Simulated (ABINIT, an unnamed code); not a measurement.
# A GW chain in ABINIT: Li2O (Fm-3m), part 2 of 3

Wanted: ground state, empty states, screening and self-energy for Li2O (Fm-3m).

ABINIT 10.8.3.22 (patched build); LDA and many-body steps on it, plane waves. Known limits of the many-body steps: not at the basis limit; coarse k mesh.

So far. Step 2 (Ground state): The gap is indirect, with the least direct gap 0.47 eV higher.

## Step 3: Bands along the symmetry lines

Level of this step: DFT, LDA, plane waves, norm-conserving pseudopotentials (ABINIT).

The cheap functional maps the bands first; the places of the edges decide which points the dearer methods must see.

run.abi

```
acell 3*1.0 Angstrom
rprim 
  0.000000000000 2.305000000000 2.305000000000
  2.305000000000 0.000000000000 2.305000000000
  2.305000000000 2.305000000000 0.000000000000
ntypat 2
znucl 3 8
natom 3
typat 1 1 2
xred 
  0.250000000000 0.250000000000 0.250000000000
  0.750000000000 0.750000000000 0.750000000000
  0.000000000000 0.000000000000 0.000000000000
pp_dirpath "pseudos"
pseudos "Li.upf, O.upf"
ecut 36
iscf -2
irdden 1
kptopt 0
nkpt 50
kpt 
  0.00000000 0.00000000 0.00000000
  0.06250000 0.00000000 0.06250000
  0.12500000 0.00000000 0.12500000
  0.18750000 0.00000000 0.18750000
  0.25000000 0.00000000 0.25000000
  0.31250000 0.00000000 0.31250000
  0.37500000 0.00000000 0.37500000
  0.43750000 0.00000000 0.43750000
  0.50000000 0.00000000 0.50000000
  0.51562500 0.03125000 0.51562500
  0.53125000 0.06250000 0.53125000
  0.54687500 0.09375000 0.54687500
  0.56250000 0.12500000 0.56250000
  0.57812500 0.15625000 0.57812500
  0.59375000 0.18750000 0.59375000
  0.60937500 0.21875000 0.60937500
  0.62500000 0.25000000 0.62500000
  0.37500000 0.37500000 0.75000000
  0.32812500 0.32812500 0.65625000
  0.28125000 0.28125000 0.56250000
  0.23437500 0.23437500 0.46875000
  0.18750000 0.18750000 0.37500000
  0.14062500 0.14062500 0.28125000
  0.09375000 0.09375000 0.18750000
  0.04687500 0.04687500 0.09375000
  0.00000000 0.00000000 0.00000000
  0.06250000 0.06250000 0.06250000
  0.12500000 0.12500000 0.12500000
  0.18750000 0.18750000 0.18750000
  0.25000000 0.25000000 0.25000000
  0.31250000 0.31250000 0.31250000
  0.37500000 0.37500000 0.37500000
  0.43750000 0.43750000 0.43750000
  0.50000000 0.50000000 0.50000000
  0.50000000 0.46875000 0.53125000
  0.50000000 0.43750000 0.56250000
  0.50000000 0.40625000 0.59375000
  0.50000000 0.37500000 0.62500000
  0.50000000 0.34375000 0.65625000
  0.50000000 0.31250000 0.68750000
  0.50000000 0.28125000 0.71875000
  0.50000000 0.25000000 0.75000000
  0.50000000 0.21875000 0.71875000
  0.50000000 0.18750000 0.68750000
  0.50000000 0.15625000 0.65625000
  0.50000000 0.12500000 0.62500000
  0.50000000 0.09375000 0.59375000
  0.50000000 0.06250000 0.56250000
  0.50000000 0.03125000 0.53125000
  0.50000000 0.00000000 0.50000000
istwfk *1
nband 13
nbdbuf 2
tolwfr 1e-08
nstep 40
prtwf 0
prtvol 0
indata_prefix "in"
outdata_prefix "out"
tmpdata_prefix "tmp"
```

On the command line:

```bash
$ abinit run.abi > log
```

Numbers of over 12 decimals in the logs are rounded to 6 here.

Output:

```text
.Version 10.8.3.22 of ABINIT. v10.8.2 released Aug 2026.

 Symmetries : space group Fm -3 m (#225); Bravais cF (face-center cubic)
[... echo of the input left out ...]
== DATASET  1 ==================================================================
-   mpi_nproc: 1, omp_nthreads: -1 (-1 if OMP is not activated)

--- !DatasetInfo
iteration_state: {dtset: 1, }
dimensions: {natom: 3, nkpt: 50, mband: 13, nsppol: 1, nspinor: 1, nspden: 1, mpw: 1727, }
cutoff_energies: {ecut:  36.0, pawecutdg:  -1.0, }
electrons: {nelect:   1.20000000E+01, charge:   0.00000000E+00, occopt:   1.00000000E+00, tsmear:   1.00000000E-02, }

 Real(R)+Recip(G) space primitive vectors, cartesian coordinates (Bohr,Bohr^-1):
 R(1)=  0.0000000  4.3558187  4.3558187  G(1)= -0.1147890  0.1147890  0.1147890
 R(2)=  4.3558187  0.0000000  4.3558187  G(2)=  0.1147890 -0.1147890  0.1147890
 R(3)=  4.3558187  4.3558187  0.0000000  G(3)=  0.1147890  0.1147890 -0.1147890
 Unit cell volume ucvol=  1.6528726E+02 bohr^3
 Angles (23,13,12)=  6.00000000E+01  6.00000000E+01  6.00000000E+01 degrees

 getcut: wavevector=  0.0000  0.0000  0.0000  ngfft=  36  36  36
         ecut(hartree)=     36.000   => boxcut(ratio)=   2.16372

--- Pseudopotential description ------------------------------------------------
- Li Generated using ONCVPSP code by D. R. Hamann
-  3.00000   3.00000  180309                  znucl, zion, pspdat
12 -1012 1 -1 1944                            pspcod,pspxc,lmax,lloc,mmax
     nproj     2     2     0
  pspatm : epsatm=    2.61415252
         --- l  ekb(1:nproj) -->
             0   -4.854561   -1.448487
             1   -2.179236   -0.444438
 pspatm: atomic psp has been read  and splines computed

- O Generated using ONCVPSP code by D. R. Hamann
-  8.00000   6.00000  201201                  znucl, zion, pspdat
12 -1012 2 -1 926                             pspcod,pspxc,lmax,lloc,mmax
     nproj     2     2     1
  pspatm : epsatm=    6.27558587
         --- l  ekb(1:nproj) -->
             0    6.026028    0.816167
[...]
2   -1.033686
 pspatm: atomic psp has been read  and splines computed

--------------------------------------------------------------------------------

================================================================================
 prteigrs : about to open file out_EIG
 Non-SCF case, kpt    1 (  0.00000  0.00000  0.00000), residuals and eigenvalues=
  1.59E-09  6.11E-09  3.50E-09  1.27E-09  3.05E-09  6.98E-09  4.40E-09  5.55E-10
  1.19E-09  5.06E-09  2.50E-09  9.00E-09  2.28E-09
 -1.5168E+00 -1.5030E+00 -5.3255E-01  2.1147E-02  2.1147E-02  2.1147E-02
  2.1616E-01  4.4960E-01  4.4960E-01  4.4960E-01  7.1287E-01  7.1287E-01
  7.1287E-01
 Non-SCF case, kpt    2 (  0.06250  0.00000  0.06250), residuals and eigenvalues=
  1.40E-09  5.60E-09  3.92E-09  1.45E-09  1.50E-09  9.97E-09  4.67E-10  8.07E-10
  8.69E-09  2.63E-09  9.74E-09  3.84E-09  5.81E-08
[...]
5.71E-09  6.55E-10  1.86E-09  5.66E-09  5.36E-08
[...]
7.5010E-01
[...]
Non-SCF case, kpt   49 (  0.50000  0.03125  0.53125), residuals and eigenvalues=
[...]
8.6572E-01
 Non-SCF case, kpt   50 (  0.50000  0.00000  0.50000), residuals and eigenvalues=
[...]
-1.5114E+00 -1.5069E+00 -5.2318E-01 -3.7414E-02 -3.1476E-02 -3.1476E-02
  1.9903E-01  5.1050E-01  5.1050E-01  5.5866E-01  5.9773E-01  7.5309E-01
  8.7409E-01

--- !ResultsGS
iteration_state: {dtset: 1, }
comment   : Summary of ground state results
lattice_vectors:
- [  0.0000000,   4.3558187,   4.3558187, ]
- [  4.3558187,   0.0000000,   4.3558187, ]
- [  4.3558187,   4.3558187,   0.0000000, ]
lattice_lengths: [   6.16006,    6.16006,    6.16006, ]
lattice_angles: [ 60.000,  60.000,  60.000, ] # degrees, (23, 13, 12)
lattice_volume:   1.6528726E+02
convergence: {deltae:  0.000E+00, res2:  0.000E+00, residm:  9.969E-09, diffor:  0.000E+00, }
etotal    :  -3.08752226E+01
entropy   :   0.00000000E+00
fermie    :   2.11466889E-02
cartesian_stress_tensor: null
pressure_GPa: null
xred      :
- [  2.5000E-01,   2.5000E-01,   2.5000E-01, Li]
- [  7.5000E-01,   7.5000E-01,   7.5000E-01, Li]
- [  0.0000E+00,   0.0000E+00,   0.0000E+00,  O]
cartesian_forces: null
force_length_stats: {min: null, max: null, mean: null, }

 Integrated electronic density in atomic spheres:
 ------------------------------------------------
 Atom  Sphere_radius  Integrated_density
[...]
================================================================================

 ----iterations are completed or convergence reached----

 Mean square residual over all n,k,spin=   32.514E-10; max=  99.688E-10
 reduced coordinates (array xred) for    3 atoms
[...]
0.750000000000      0.750000000000      0.750000000000
       0.000000000000      0.000000000000      0.000000000000

 cartesian coordinates (angstrom) at end:
    1      1.152500     1.152500     1.152500
    2      3.457500     3.457500     3.457500
    3      0.000000     0.000000     0.000000
 length scales=  1.889726125908  1.889726125908  1.889726125908 bohr
              =  1.000000000000  1.000000000000  1.000000000000 angstroms
 prteigrs : about to open file out_EIG
 Eigenvalues (hartree) for nkpt=  50  k points:
 kpt#   1, nband= 13, wtk=  1.00000, kpt=  0.0000  0.0000  0.0000 (reduced coord)
[...]
kpt#   2, nband= 13, wtk=  1.00000, kpt=  0.0625  0.0000  0.0625 (reduced coord)
[...]
kpt#   3, nband= 13, wtk=  1.00000, kpt=  0.1250  0.0000  0.1250 (reduced coord)
[...]
kpt#  49, nband= 13, wtk=  1.00000, kpt=  0.5000  0.0313  0.5313 (reduced coord)
  -1.51131   -1.50691   -0.52316   -0.03734   -0.03220   -0.03152    0.20138    0.50651
   0.51098    0.55819    0.59903    0.75668    0.86572
 kpt#  50, nband= 13, wtk=  1.00000, kpt=  0.5000  0.0000  0.5000 (reduced coord)
  -1.51135   -1.50687   -0.52318   -0.03741   -0.03148   -0.03148    0.19903    0.51050
   0.51050    0.55866    0.59773    0.75309    0.87409

== END DATASET(S) ==============================================================
================================================================================

 -outvars: echo values of variables after computation  --------
            nband          13
             nkpt          50
          spgroup         225
 [... the other variables as echoed above ...]

 Calculation completed.
```

Numbers from this step:

| Item | Value |
| --- | --- |
| gap | 4.840 eV |
| k of the valence top | 0, 0, 0 |
| k of the conduction bottom | 0.5, 0, 0.5 |
| least direct gap | 5.306 eV |

The gap is 4.840 eV, as in the run before at this level.

The electronic bands at the labelled points (eV, zero at the top of the highest filled band; v1 is the highest filled band, c1 the lowest empty one):

| point | v4 | v3 | v2 | v1 | c1 | c2 | c3 | c4 |
| --- | --- | --- | --- | --- | --- | --- | --- | --- |
| Γ | -15.07 | 0.00 | 0.00 | 0.00 | 5.31 | 11.66 | 11.66 | 11.66 |
| X | -14.81 | -1.59 | -1.43 | -1.43 | 4.84 | 13.32 | 13.32 | 14.63 |
| U | -14.80 | -2.07 | -1.52 | -1.13 | 6.43 | 11.46 | 13.09 | 14.21 |
| jump to K | -14.80 | -2.07 | -1.52 | -1.13 | 6.43 | 11.46 | 13.09 | 14.21 |
| Γ | -15.07 | 0.00 | 0.00 | 0.00 | 5.31 | 11.66 | 11.66 | 11.66 |
| L | -14.85 | -2.81 | -0.46 | -0.46 | 9.12 | 9.76 | 11.84 | 11.84 |
| W | -14.80 | -1.89 | -1.51 | -1.51 | 7.07 | 10.25 | 13.97 | 13.97 |
| X | -14.81 | -1.59 | -1.43 | -1.43 | 4.84 | 13.32 | 13.32 | 14.63 |

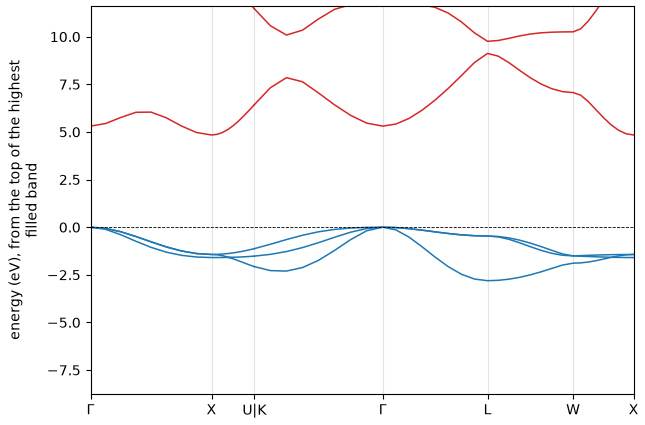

Electronic bands along the path; lines of filled and empty bands in two colours.

## Step 4: Empty states on the mesh, 4×4×4 mesh, 85 bands

The sums over transitions need many empty states on a uniform mesh; this step solves for them.

run.abi

```
acell 3*1.0 Angstrom
rprim 
  0.000000000000 2.305000000000 2.305000000000
  2.305000000000 0.000000000000 2.305000000000
  2.305000000000 2.305000000000 0.000000000000
ntypat 2
znucl 3 8
natom 3
typat 1 1 2
xred 
  0.250000000000 0.250000000000 0.250000000000
  0.750000000000 0.750000000000 0.750000000000
  0.000000000000 0.000000000000 0.000000000000
pp_dirpath "pseudos"
pseudos "Li.upf, O.upf"
ecut 36
ngkpt 4 4 4
nshiftk 1
shiftk 0 0 0
kptopt 1
chksymbreak 0
iscf -2
irdden 1
istwfk *1
nband 85
nbdbuf 6
tolwfr 1e-09
nstep 60
prtvol 0
indata_prefix "in"
outdata_prefix "out"
tmpdata_prefix "tmp"
```

On the command line:

```bash
$ abinit run.abi > log
```

Output:

```text
.Version 10.8.3.22 of ABINIT. v10.8.2 released Aug 2026.

 Symmetries : space group Fm -3 m (#225); Bravais cF (face-center cubic)
[... echo of the input left out ...]
== DATASET  1 ==================================================================
-   mpi_nproc: 1, omp_nthreads: -1 (-1 if OMP is not activated)

--- !DatasetInfo
iteration_state: {dtset: 1, }
dimensions: {natom: 3, nkpt: 8, mband: 85, nsppol: 1, nspinor: 1, nspden: 1, mpw: 1724, }
cutoff_energies: {ecut:  36.0, pawecutdg:  -1.0, }
electrons: {nelect:   1.20000000E+01, charge:   0.00000000E+00, occopt:   1.00000000E+00, tsmear:   1.00000000E-02, }

 Real(R)+Recip(G) space primitive vectors, cartesian coordinates (Bohr,Bohr^-1):
 R(1)=  0.0000000  4.3558187  4.3558187  G(1)= -0.1147890  0.1147890  0.1147890
 R(2)=  4.3558187  0.0000000  4.3558187  G(2)=  0.1147890 -0.1147890  0.1147890
 R(3)=  4.3558187  4.3558187  0.0000000  G(3)=  0.1147890  0.1147890 -0.1147890
 Unit cell volume ucvol=  1.6528726E+02 bohr^3
 Angles (23,13,12)=  6.00000000E+01  6.00000000E+01  6.00000000E+01 degrees

 getcut: wavevector=  0.0000  0.0000  0.0000  ngfft=  36  36  36
         ecut(hartree)=     36.000   => boxcut(ratio)=   2.16372

--- Pseudopotential description ------------------------------------------------
- Li Generated using ONCVPSP code by D. R. Hamann
-  3.00000   3.00000  180309                  znucl, zion, pspdat
12 -1012 1 -1 1944                            pspcod,pspxc,lmax,lloc,mmax
     nproj     2     2     0
  pspatm : epsatm=    2.61415252
         --- l  ekb(1:nproj) -->
             0   -4.854561   -1.448487
             1   -2.179236   -0.444438
 pspatm: atomic psp has been read  and splines computed

- O Generated using ONCVPSP code by D. R. Hamann
-  8.00000   6.00000  201201                  znucl, zion, pspdat
12 -1012 2 -1 926                             pspcod,pspxc,lmax,lloc,mmax
     nproj     2     2     1
  pspatm : epsatm=    6.27558587
         --- l  ekb(1:nproj) -->
             0    6.026028    0.816167
[...]
2   -1.033686
 pspatm: atomic psp has been read  and splines computed

--------------------------------------------------------------------------------

================================================================================
 prteigrs : about to open file out_EIG
 Non-SCF case, kpt    1 (  0.00000  0.00000  0.00000), residuals and eigenvalues=
  5.45E-10  5.29E-10  5.53E-11  5.39E-11  7.82E-11  9.05E-11  9.19E-11  6.02E-11
  7.02E-11  4.81E-10  2.68E-11  1.87E-10  6.49E-10  1.78E-10  4.01E-10  5.69E-11
  3.22E-10  6.43E-10  2.87E-10  2.13E-10  2.30E-10  3.47E-10  9.94E-10  2.99E-10
[...]
6.84E-10  7.65E-07  1.21E-06  2.54E-06  1.36E-05
 -1.5168E+00 -1.5030E+00 -5.3255E-01  2.1147E-02  2.1147E-02  2.1147E-02
  2.1616E-01  4.4960E-01  4.4960E-01  4.4960E-01  7.1287E-01  7.1287E-01
  7.1287E-01  8.0282E-01  8.0282E-01  1.0361E+00  1.0361E+00  1.0361E+00
[...]
4.1830E+00  4.4425E+00  4.4425E+00  4.5288E+00  4.5288E+00  4.5288E+00
  4.5334E+00  4.5334E+00  4.5334E+00  4.5962E+00  4.5962E+00  4.5962E+00
  4.6024E+00
 prteigrs : prtvol=0 or 1, do not print more k-points.

--- !ResultsGS
iteration_state: {dtset: 1, }
comment   : Summary of ground state results
lattice_vectors:
- [  0.0000000,   4.3558187,   4.3558187, ]
- [  4.3558187,   0.0000000,   4.3558187, ]
- [  4.3558187,   4.3558187,   0.0000000, ]
lattice_lengths: [   6.16006,    6.16006,    6.16006, ]
lattice_angles: [ 60.000,  60.000,  60.000, ] # degrees, (23, 13, 12)
lattice_volume:   1.6528726E+02
convergence: {deltae:  0.000E+00, res2:  0.000E+00, residm:  9.944E-10, diffor:  0.000E+00, }
etotal    :  -3.08752226E+01
entropy   :   0.00000000E+00
fermie    :   2.11466889E-02
cartesian_stress_tensor: null
pressure_GPa: null
xred      :
- [  2.5000E-01,   2.5000E-01,   2.5000E-01, Li]
- [  7.5000E-01,   7.5000E-01,   7.5000E-01, Li]
- [  0.0000E+00,   0.0000E+00,   0.0000E+00,  O]
cartesian_forces: null
force_length_stats: {min: null, max: null, mean: null, }

 Integrated electronic density in atomic spheres:
 ------------------------------------------------
 Atom  Sphere_radius  Integrated_density
[...]
================================================================================

 ----iterations are completed or convergence reached----

 Mean square residual over all n,k,spin=   34.772E-11; max=  99.441E-11
 reduced coordinates (array xred) for    3 atoms
[...]
0.750000000000      0.750000000000      0.750000000000
       0.000000000000      0.000000000000      0.000000000000

 cartesian coordinates (angstrom) at end:
    1      1.152500     1.152500     1.152500
    2      3.457500     3.457500     3.457500
    3      0.000000     0.000000     0.000000
 length scales=  1.889726125908  1.889726125908  1.889726125908 bohr
              =  1.000000000000  1.000000000000  1.000000000000 angstroms
 prteigrs : about to open file out_EIG
 Eigenvalues (hartree) for nkpt=   8  k points:
 kpt#   1, nband= 85, wtk=  0.01563, kpt=  0.0000  0.0000  0.0000 (reduced coord)
[...]
3.77646    3.77646    3.86416    3.86416    3.86416    4.15636    4.15636    4.15636
   4.18304    4.44255    4.44255    4.52876    4.52876    4.52876    4.53340    4.53340
   4.53340    4.59619    4.59619    4.59620    4.60237
 prteigrs : prtvol=0 or 1, do not print more k-points.

== END DATASET(S) ==============================================================
================================================================================

 -outvars: echo values of variables after computation  --------
            nband          85
             nkpt           8
          spgroup         225
 [... the other variables as echoed above ...]

 Calculation completed.
```

This step gave:

```
gap                                                           : 4.840 eV
k of the valence top                                          : 0, 0, 0
k of the conduction bottom                                    : 0.5, 0.5, 0
least direct gap                                              : 5.306 eV
k points computed                                             : 8
lowest point of the top converged band, above the valence top : 109.9971 eV
```

On this mesh the gap is 4.840 eV.

## Step 5: Screening, 4×4×4 mesh, 79 bands, screening to 217.7 eV

The RPA dielectric matrix is built and inverted for each q.

This step: RPA screening on LDA, plane waves, norm-conserving pseudopotentials.

Changes to run.abi since step 4:

```diff
@@ -21,10 +21,11 @@
 chksymbreak 0
-iscf -2
-irdden 1
 istwfk *1
-nband 85
-nbdbuf 6
-tolwfr 1e-09
-nstep 60
-prtvol 0
+occopt 1
+irdwfk 1
+optdriver 3
+nband 79
+ecuteps 8
+inclvkb 2
+awtr 1
+symchi 1
 indata_prefix "in"
```

On the command line:

```bash
$ abinit run.abi > log
```

Output:

```text
.Version 10.8.3.22 of ABINIT. v10.8.2 released Aug 2026.

 Symmetries : space group Fm -3 m (#225); Bravais cF (face-center cubic)
[... echo of the input left out ...]
== DATASET  1 ==================================================================
-   mpi_nproc: 1, omp_nthreads: -1 (-1 if OMP is not activated)

--- !DatasetInfo
iteration_state: {dtset: 1, }
dimensions: {natom: 3, nkpt: 8, mband: 79, nsppol: 1, nspinor: 1, nspden: 1, mpw: 1724, }
cutoff_energies: {ecut:  36.0, pawecutdg:  -1.0, }
electrons: {nelect:   1.20000000E+01, charge:   0.00000000E+00, occopt:   1.00000000E+00, tsmear:   1.00000000E-02, }

 SCREENING: Calculation of the susceptibility and dielectric matrices

 Based on a program developped by R.W. Godby, V. Olevano, G. Onida, and L. Reining.
 Incorporated in ABINIT by V. Olevano, G.-M. Rignanese, and M. Torrent.
.Using double precision arithmetic ; gwpc =  8

[... cell and pseudopotentials left out ...]
--------------------------------------------------------------------------------

 ==== K-mesh for the wavefunctions ====
 Number of points in the irreducible wedge :     8
[... list of points left out ...]
 Together with 48 symmetry operations and time-reversal symmetry
 yields    64 points in the full Brillouin Zone.

 ==== Q-mesh for the screening function ====
 Number of points in the irreducible wedge :     8
[... list of points left out ...]
 Together with 48 symmetry operations and time-reversal symmetry
 yields    64 points in the full Brillouin Zone.

 setmesh: FFT mesh size selected  =    24x   24x   24
          total number of points  =        13824

 vcoul_init : cutoff-mode = AUXILIARY_FUNCTION
 q-points for optical limit:   1
     1)      0.000010    0.000020    0.000030

- screening: taking advantage of time-reversal symmetry
- Maximum band index for partially occupied states nbvw = 6
- Remaining bands to be divided among processors   nbcw = 73
- Number of bands treated by each node ~73

 Number of electrons calculated from density =   12.0000; Expected =   12.0000
 average of density, n =  0.072601
 r_s =    1.4870
 omega_plasma =   25.9912 [eV]

 calculating chi0 at frequencies [eV] :
  1    0.000000E+00    0.000000E+00
  2    0.000000E+00    2.599121E+01

--------------------------------------------------------------------------------
  q-point number  1        q = ( 0.000000, 0.000000, 0.000000) [r.l.u.]
--------------------------------------------------------------------------------
[... chi0 elements left out ...]
 For q-point:  0.000010 0.000020 0.000030
  dielectric constant =   2.8265
  dielectric constant without local fields =   3.0944

  Average fulfillment of the sum rule on Im[epsilon] for q-point    1 :     73.62  [%]
[... wings left out ...]
  q-point number  2        q = ( 0.250000, 0.000000, 0.000000) [r.l.u.]
--------------------------------------------------------------------------------
[... chi0 elements left out ...]
  Average fulfillment of the sum rule on Im[epsilon] for q-point    2 :     85.50  [%]

 [... 6 further q-points ...]
```

This step gave:

| Item | Value |
| --- | --- |
| ε∞ with local fields, on this mesh, along the program's q direction | 2.826 |
| the same without local fields | 3.094 |
| plasma frequency | 25.99 eV |
| plane waves in the screening matrix | 169 |

Local fields lower ε∞ by 9 %. On a Γ-centred mesh this coarse the value itself is usually too large, while a short band sum pulls it down.

[end of part 2 of 3]

[Paths, hosts, dates, memory and timing lines, banners, echoed tables and standing remarks are left out of the program output.]

[Logs are printed without paths, hosts, clocks, repeated set-up lines and the standing remarks that a program may print on its own settings, such as how far it seeks lower states.]

[Runs of the session that timed out or met a known fault of the program may be left out.]

[Hosts, paths, dates, database ids (printed as entryN), source tags and the programs' standing remarks are cut or masked in the printed files.]

[G0W0 gaps are taken among the corrected bands and points alone; a level outside them can change the order at an edge.]

[Where the unnamed code stands beside ABINIT at settings called matched, ABINIT's density can come from a denser mesh and the files from another edition; pairs whose starting gaps differed by over 0.03 eV were left out, so agreement reads better than it is.]
